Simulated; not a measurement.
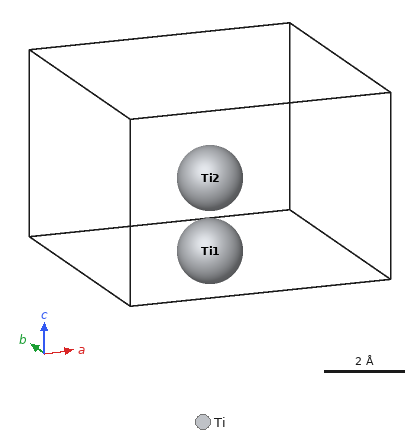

**Figure 1.** The structure as given in the input (spheres-only view of the cell of the calculation, with the vacuum cut short, seen slightly off an axis; atoms are numbered from 1 in the order of the input).

Run report: Ti, single-point calculation

Ti (2 atoms in the cell), computed with DFT, PBEsol, dispersion d4, plane waves, PAW, spin-polarised.

The structure derives from an entry of the Crystallography Open Database. Figures and captions count atoms from 1; the log counts them from 0 in places.

**Log**
```
Engine: dft, aarch64-unknown-linux-gnu
Pseudopotentials: kind: paw
Pseudopotential: Ti, paw, valence charge 12, recommended cutoff 420 eV (normal), Ti.paw
Functional definition: PBEsol
  exchange = pbesol_x
  correlation = pbesol_c
Crystal: 2 atoms, lattice volume = 407.159 Å³
Basis set: ecut = 420 eV, 7941 PW (Γ), exchange–correlation on 128×128×72 points (8 copies of the dense FFT grid, shifted against one another)
Bands: 17, of which v1, the nominal top of the filled ones, is band 12 counted from 1 (11 counted from 0)
Symmetry: 4 space group operations
Space group: Pmm2 (ITA 25), of the structure as read, at distance tolerance 7.4e-5 Å
Magnetic group: BNS 25.57 (UNI 155), of the structure as read, at distance tolerance 7.4e-5 Å
k-points: 7 of 13 (time reversal used)
Non-local potential: Ti, projectors of the file, l = 0: 3, l = 1: 2, l = 2: 3, l = 3: 1
PAW form: soft (Blöchl's): semilocal exchange-correlation on the pseudo side does not see the compensation charge
PAW frozen core: Ti, regenerated for the run's functional, and the local potential with it (the file was generated under x = pbe(κ = 0.804, μ = 0.2195149727645171), c = pbe(β = 0.06672455060314922))
PAW one-centre angular grid: Ti, 590 points (default); XC on 64 Gauss nodes
Initial density: superposition of atomic densities (neutral atoms: chi_scale 0, normalization atom)
Starting moments: Σ|m| = 1.5 μB on 2 of 2 sites
Initial wavefunctions: pseudopotential atomic-orbital guess
Functional: x = pbesol(κ = 0.804, μ = 0.12345679012345678), c = pbesol(β = 0.046)
SCF iter   1: F=—  HF=-4936.361857 eV  |F-HF|=—  |Δ(HF+E_count)|=         —  Δρ=2.02e-2 (↑1.90e-2 ↓2.02e-2)  dr2=8.15e0  dr2_m=2.84e-1  M=-0.928 μB ∫|m|=0.963 μB  β_m=0.30  ethr=3.10e-3  ⟨swp⟩=6.0  Hψ=1184  notcnv=0
Mixer restart at iter 1: flushing history
preconditioner: auto → LDOS  [metal: Δε(μ)=0.035 eV  Ē_g=2.264 eV  σ=0.050 eV  W_gap=0.35  n_scr=38 (ndim 8)  ℏωp=5.2 eV  f_vac=0.664  D(μ)=10.15/eV (n_scr^D=70)]
spin=Collinear: LDOS preconditioning applied to the charge; magnetization (m = ρ↑ − ρ↓) channel mixes plain (no charge-response kernel on spin).
SCF iter   2: F=—  HF=-4938.259858 eV  |F-HF|=—  |Δ(HF+E_count)|=    1.90e0  Δρ=1.24e-2 (↑1.18e-2 ↓1.24e-2)  dr2=2.71e0  dr2_m=1.41e-1  M=-0.747 μB ∫|m|=0.793 μB  β_m=0.50  ethr=3.10e-3  ⟨swp⟩=3.3  Hψ=602  notcnv=0  defer=8
SCF iter   3: F=—  HF=-4940.537918 eV  |F-HF|=—  |Δ(HF+E_count)|=    2.28e0  Δρ=4.32e-3 (↑3.76e-3 ↓4.32e-3)  dr2=8.29e-2  dr2_m=4.46e-2  M=-0.457 μB ∫|m|=0.491 μB  β_m=0.63  ethr=3.10e-3  ⟨swp⟩=3.6  Hψ=596  notcnv=0  defer=5
SCF iter   4: F=—  HF=-4940.719790 eV  |F-HF|=—  |Δ(HF+E_count)|=   1.82e-1  Δρ=2.31e-3 (↑1.61e-3 ↓2.31e-3)  dr2=1.55e-2  dr2_m=1.12e-2  M=-0.508 μB ∫|m|=0.518 μB  β_m=0.81  ethr=3.46e-4  ⟨swp⟩=3.4  Hψ=459  notcnv=0  defer=5
SCF iter   5: F=—  HF=-4940.740598 eV  |F-HF|=—  |Δ(HF+E_count)|=   2.08e-2  Δρ=1.27e-3 (↑1.27e-3 ↓7.76e-4)  dr2=1.25e-2  dr2_m=1.56e-3  M=-0.595 μB ∫|m|=0.601 μB  β_m=0.83  ethr=6.45e-5  ⟨swp⟩=2.6  Hψ=478  notcnv=0  defer=5
SCF iter   6: F=—  HF=-4940.744764 eV  |F-HF|=—  |Δ(HF+E_count)|=   4.17e-3  Δρ=9.06e-4 (↑3.27e-4 ↓9.06e-4)  dr2=5.98e-3  dr2_m=5.59e-4  M=-0.611 μB ∫|m|=0.620 μB  β_m=0.83  ethr=5.20e-5  ⟨swp⟩=2.7  Hψ=468  notcnv=0  defer=5
SCF iter   7: F=—  HF=-4940.746566 eV  |F-HF|=—  |Δ(HF+E_count)|=   1.80e-3  Δρ=2.81e-4 (↑2.33e-4 ↓2.81e-4)  dr2=6.83e-4  dr2_m=8.95e-5  M=-0.613 μB ∫|m|=0.625 μB  β_m=0.81  ethr=2.49e-5  ⟨swp⟩=2.1  Hψ=311  notcnv=0  defer=4
SCF iter   8: F=—  HF=-4940.746594 eV  |F-HF|=—  |Δ(HF+E_count)|=   2.81e-5  Δρ=1.09e-4 (↑7.81e-5 ↓1.09e-4)  dr2=7.48e-5  dr2_m=2.10e-5  M=-0.614 μB ∫|m|=0.628 μB  β_m=0.75  ethr=2.84e-6  ⟨swp⟩=2.1  Hψ=387  notcnv=0  defer=4
SCF iter   9: F=—  HF=-4940.746768 eV  |F-HF|=—  |Δ(HF+E_count)|=   1.73e-4  Δρ=5.06e-5 (↑3.62e-5 ↓5.06e-5)  dr2=5.23e-6  dr2_m=4.98e-6  M=-0.614 μB ∫|m|=0.628 μB  β_m=0.88  ethr=3.11e-7  ⟨swp⟩=2.0  Hψ=366  notcnv=0  defer=4
SCF iter  10: F=—  HF=-4940.746775 eV  |F-HF|=—  |Δ(HF+E_count)|=   7.83e-6  Δρ=1.47e-5 (↑8.45e-6 ↓1.47e-5)  dr2=1.16e-6  dr2_m=3.16e-7  M=-0.614 μB ∫|m|=0.628 μB  β_m=0.89  ethr=2.18e-8  ⟨swp⟩=2.1  Hψ=403  notcnv=0  defer=4
SCF iter  11: F=—  HF=-4940.746776 eV  |F-HF|=—  |Δ(HF+E_count)|=   4.76e-7  Δρ=4.03e-6 (↑4.03e-6 ↓2.92e-6)  dr2=4.99e-8  dr2_m=3.75e-8  M=-0.614 μB ∫|m|=0.628 μB  β_m=0.94  ethr=4.82e-9  ⟨swp⟩=3.1  Hψ=440  notcnv=0  defer=4
SCF iter  12: F=—  HF=-4940.746776 eV  |F-HF|=—  |Δ(HF+E_count)|=   9.09e-8  Δρ=2.00e-6 (↑2.00e-6 ↓1.98e-6)  dr2=1.65e-8  dr2_m=1.14e-8  M=-0.614 μB ∫|m|=0.628 μB  β_m=0.97  ethr=2.08e-10  ⟨swp⟩=2.1  Hψ=385  notcnv=0  defer=4
SCF iter  13: F=—  HF=-4940.746776 eV  |F-HF|=—  |Δ(HF+E_count)|=   4.25e-8  Δρ=1.26e-6 (↑1.24e-6 ↓1.26e-6)  dr2=3.45e-9  dr2_m=4.86e-9  M=-0.614 μB ∫|m|=0.628 μB  β_m=0.99  ethr=6.86e-11  ⟨swp⟩=2.4  Hψ=412  notcnv=0  defer=4
SCF iter  14: F=—  HF=-4940.746776 eV  |F-HF|=—  |Δ(HF+E_count)|=   2.00e-8  Δρ=8.05e-7 (↑8.05e-7 ↓7.93e-7)  dr2=1.14e-9  dr2_m=2.02e-9  M=-0.614 μB ∫|m|=0.628 μB  β_m=0.99  ethr=1.44e-11  ⟨swp⟩=2.9  Hψ=438  notcnv=0  defer=4
SCF iter  15: F=—  HF=-4940.746776 eV  |F-HF|=—  |Δ(HF+E_count)|=   9.72e-9  Δρ=4.63e-7 (↑3.56e-7 ↓4.63e-7)  dr2=8.93e-10  dr2_m=4.71e-10  M=-0.614 μB ∫|m|=0.628 μB  β_m=1.00  ethr=4.76e-12  ⟨swp⟩=3.1  Hψ=519  notcnv=0  defer=4
SCF iter  16: F=-4940.746776 eV  HF=-4940.746776 eV  |F-HF|=1.03e-9  |Δ(HF+E_count)|=   3.24e-9  Δρ=2.76e-7 (↑2.76e-7 ↓1.90e-7)  dr2=1.15e-9  dr2_m=2.14e-11  M=-0.614 μB ∫|m|=0.628 μB  ethr=3.72e-12  ⟨swp⟩=3.8  Hψ=989  notcnv=0
SCF 1 converged in 16 iterations: F = -4940.746776 eV  dr2 = 1.15e-9
  greatest PAW one-centre occupation: 0.998 electrons in one spin orbital (limit 2), on the Ti atom at site 0 (counted from 0), in its partial waves of l = 0
```

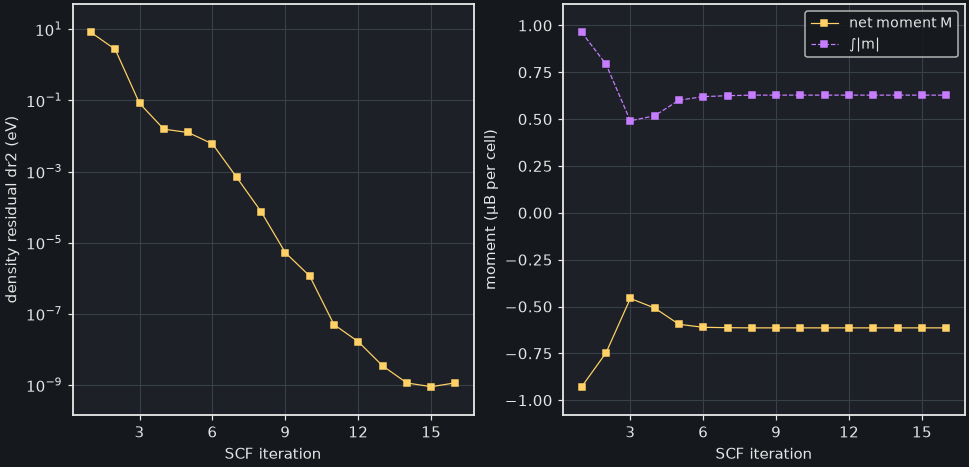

**Figure 2.** Convergence of the self-consistent field: density residual dr2 and magnetic moment against the SCF iteration. The residual falls almost steadily, with no more than small rises. The net moment goes from −0.9 to −0.6 μB per cell.

```
SCF converged after 16 iterations
Magnetization: -0.6136 μB (11.6932 up, 12.3068 down)
Absolute magnetization: 0.6281 μB (∫|ρ↑−ρ↓|, with the PAW one-centre terms)
Spin contamination: 0.0020 ħ² per cell (⟨S²⟩ above its minimum at these occupations)
Per-site moments (μB) at R_I (Å): [(-0.10027510380501559, 0.7833974906993231), (-0.10026825045095603, 0.7833974906993231)]
Free energy (F): -4940.746776 eV
Harris-Foulkes:  -4940.746776 eV  (|F-HF|=1.03e-9)
Internal energy: -4940.741846 eV  (E = F + TS)
E sigma→0 (E₀):  -4940.744311 eV
Entropy (-TS):   -0.004931 eV (-2.465 meV/atom)
Fermi energy:    -2.060151 eV
--- Per-component energies (eV) ---
  E_band       = -670.703589
  E_kinetic    = 550.912970
  E_local      = -5734.706192  (includes V_loc(G=0)·N_el)
  E_nonlocal   = 29.559166
  E_hartree    = 2535.617413
  E_xc         = -187.977932
  E_vxc        = -235.780276  (∫ρ·V_xc dr)
  E_paw        = -2051.949300  (= ΣΔE_a)
  E_vpaw       = -351.924288  (= ΣTr[D̂ρ^β])
  E_aug_tail   = 0.000237  (compensation charges beyond the density's cutoff)
  E_ewald      = -82.432467
  E_disp       = -0.044509  (pairwise vdW)
  E_core_change = 0.278769  (= ΣΔE_core)
  E_smearing   = -0.004931  (= −TS)
  E_closure    = 0.000000  (closes the sum)
  Σ components = -4940.746776   (vs F -4940.746776, Δ=0.00e0)
--- Forces (eV/Å), atoms counted from 1 ---
  atom   1  Ti     0.00000000     0.00000000     0.42472710
  atom   2  Ti     0.00000000     0.00000000    -0.42477022
  max |Σ_I F_I| component: 4.31e-5 eV/Å
--- Stress (GPa, compression-positive) ---
       -0.069007       0.000000       0.000000
        0.000000      -0.052540       0.000000
        0.000000       0.000000      -0.587887
  P = ⅓ Tr σ = -0.2365 GPa (-2.365 kbar)
--- Band table (eV; the first three rows and the last of 14) ---
  k-point 0 ↑: bands = ["-58.7112", "-57.5171", "-36.0022", "-35.1396", "-35.1392", "-34.4272", "-34.4268", "-31.9315", "-3.6880", "-3.0239", "-3.0235", "-2.6960", "-1.8924", "-1.8122", "-0.6198", "-0.5963", "0.0793"]
  k-point 1 ↑: bands = ["-58.7105", "-57.5180", "-35.9952", "-35.1389", "-35.1385", "-34.4280", "-34.4276", "-31.9415", "-3.6380", "-3.0018", "-3.0014", "-2.6599", "-1.8812", "-1.8005", "-0.6019", "-0.5790", "0.0630"]
  k-point 2 ↑: bands = ["-58.7085", "-57.5206", "-35.9756", "-35.1367", "-35.1363", "-34.4305", "-34.4301", "-31.9694", "-3.4950", "-2.9385", "-2.9381", "-2.5527", "-1.8492", "-1.7670", "-0.5504", "-0.5291", "0.0170"]
  k-point 6 ↓: bands = ["-58.8356", "-57.6753", "-35.9654", "-35.2929", "-35.2918", "-34.6138", "-34.6127", "-32.2016", "-2.7616", "-2.6610", "-2.6598", "-2.2266", "-1.8717", "-1.7378", "-0.5132", "-0.5068", "-0.4738"]
```

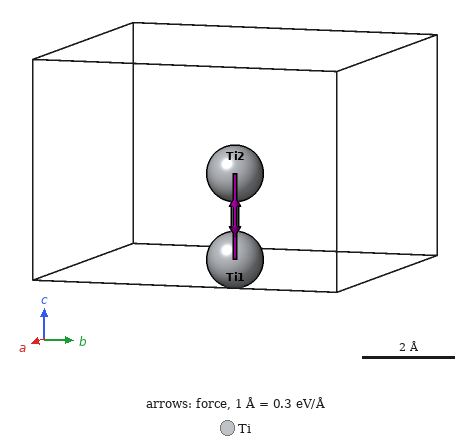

**Figure 3.** Forces on the atoms as pink arrows (ball-and-stick view of the cell of the calculation, with the vacuum cut short, seen slightly off an axis; atoms are numbered from 1 in the order of the input). The largest act on Ti1, Ti2 (0.42 eV/Å). The geometry is not a stationary point of this energy.

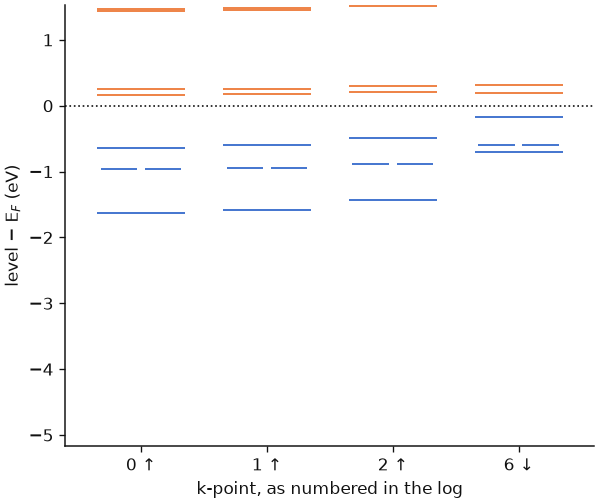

**Figure 4.** Kohn–Sham levels near the Fermi level (dotted) at the few k-points that the log prints; levels within 0.02 eV of each other stand side by side. The system is metallic on the full mesh.

This output came from the following input.

**The input**
```yaml
crystal:
  lattice:
    - [9.0, 0.0, 0.0]
    - [0.0, 9.3, 0.0]
    - [0.0, 0.0, 4.8644996392]
  atoms:
    - { symbol: Ti, position: [0.5, 0.5, 0.037295398], spin: 0.5 }
    - { symbol: Ti, position: [0.5, 0.5, 0.427704602], spin: -1.0 }
basis:
  ecutwfc: 420
kpoints:
  mp_grid: { grid: [1, 1, 13] }
hamiltonian:
  xc: pbesol
  dispersion: d4
scf:
  occupations: { method: gaussian, width: 0.05 }
output:
  forces: true
  eigenvalues: true
  stress: true
magnetization:
  spin_polarized: true
```

Run as:
```bash
dft run input.yaml --threads 2 --pin off --max-ram 5120MiB --backend cpu --events-out ev --progress --plain --runs-dir out
```

**Key numbers**

| quantity | value |
| --- | --- |
| outcome | converged |
| electrons treated | 24 |
| free energy | −4940.7468 eV |
| Fermi energy | −2.060 eV |
| gap on the k-point mesh | none (metallic) |
| net moment of the cell | −0.61 μB |
| integrated absolute moment | 0.63 μB |
| largest force (length of the vector) | 0.425 eV/Å |
| hardware | 2 threads of Arm Neoverse V2, 24 GiB of memory available, shared host |
| wall time | 8.9 s (CPU time 17 s) |
| peak memory | 0.55 GiB |

Settings chosen away from the usual ones: hamiltonian.dispersion set to d4; hamiltonian.xc set to pbesol (from pbe).
